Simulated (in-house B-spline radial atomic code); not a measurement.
**Tm: ionisation energy by several methods**

How far do functionals differ on the ionisation energy of Tm? Each run solves Tm and then the next ion ([Xe] 4f13 6s1).

The numbers are computed with in-house B-spline radial atomic code version 1 (non-relativistic, several functionals, spin-polarised; spherical all-electron atom at the radial basis limit), except any that are marked as measured or tabulated.

### 1 Starting point

```
element       : thulium (Z = 69)
charge        : 0
electrons     : 69
configuration : [Xe] 4f13 6s2
nucleus       : point
```

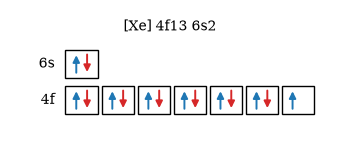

The shells outside the core, filled by Hund's rule for the drawing.

Where spins are not typed, each open shell is filled with up spins first.

### 2 LDA (VWN5)

Settings of the run:

```ini
Z = 69
electrons = 69.0
configuration = [Xe] 4f13 6s2
hamiltonian = nr
method = lda,vwn
spin_polarised = True
```

### 3 TPSS, a meta-GGA

Settings of the run:

```ini
Z = 69
electrons = 69.0
configuration = [Xe] 4f13 6s2
hamiltonian = nr
method = tpss,tpss
spin_polarised = True
```

### 4 AM05, a GGA

Settings of the run:

```ini
Z = 69
electrons = 69.0
configuration = [Xe] 4f13 6s2
hamiltonian = nr
method = am05
spin_polarised = True
```

### 5 BLYP, a GGA

Settings of the run:

```ini
Z = 69
electrons = 69.0
configuration = [Xe] 4f13 6s2
hamiltonian = nr
method = b88,lyp
spin_polarised = True
```

### 6 LDA (PW92)

Settings of the run:

```ini
Z = 69
electrons = 69.0
configuration = [Xe] 4f13 6s2
hamiltonian = nr
method = lda,pw
spin_polarised = True
```

### 7 Hartree-Fock

Settings of the run:

```ini
Z = 69
electrons = 69.0
configuration = [Xe] 4f13 6s2
hamiltonian = nr
method = hf
spin_polarised = True
```

**Question.** The tabulated ionisation energy is 6.1844 ± 9e-06 eV (measured; NIST Atomic Spectra Database). What does each method give, and which comes nearest?

The runs gave:

| method | rung | total energy (hartree) | ΔSCF (eV) | −ε highest (eV) | ΔSCF less tabulated (eV) |
| --- | --- | --- | --- | --- | --- |
| LDA (VWN5) | LDA | -12936.7935 | 5.944 | 3.690 (6s down) | -0.240 |
| LDA (PW92) | LDA | -12936.7644 | 5.950 | 3.691 (6s down) | -0.234 |
| AM05 | GGA | -12936.9465 | 5.666 | 3.521 (6s down) | -0.518 |
| BLYP | GGA | -12944.6829 | 5.768 | 3.427 (6s down) | -0.416 |
| TPSS | meta-GGA | -12943.7986 | 5.646 | 3.559 (6s down) | -0.538 |
| Hartree-Fock | Hartree-Fock | -12940.1751 | 4.732 | 4.913 (6s down) | -1.453 |

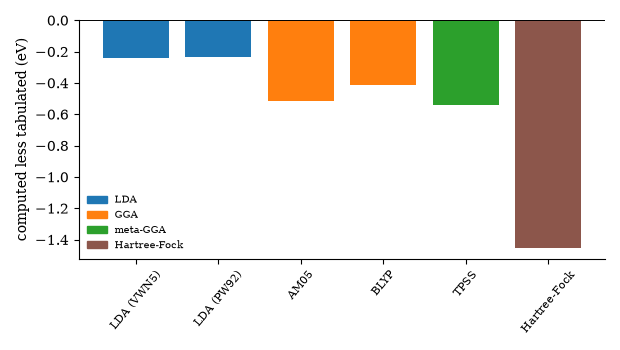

Error of each method against the tabulated value; one colour a rung.

**Reading.** Tables give 6.1844 ± 9e-06 eV (measured; NIST Atomic Spectra Database) for the ionisation energy. LDA (PW92) misses by -0.234 eV, the least, and Hartree-Fock by -1.453 eV (23 %), the most. Mean absolute error by rung (exchange-only levels left out): LDA 0.24 eV, GGA 0.47 eV, meta-GGA 0.54 eV, Hartree-Fock 1.45 eV. These runs lack relativity altogether, which can outweigh the gaps between the methods, so the nearest may be so by luck. These runs leave out relativity, which matters at this nuclear charge. Open shells are averaged (over orientations, and over spins where the run is restricted), while tables refer to the lowest levels. For the semilocal functionals minus the highest level recovers only 59 to 63 % of their own ΔSCF value, a mark of self-interaction.

Members of this set that are not shown: 12 used exact exchange with fractional occupations of an open shell, which is unsound here.

**Sources of the measured values.**

NIST Atomic Spectra Database reports: ionisation energy of Tm 6.1844 eV.

Timing: 6 timed runs behind this took 0.61 to 1.1 s of wall time each (median 0.83 s), on one thread (processor not recorded).
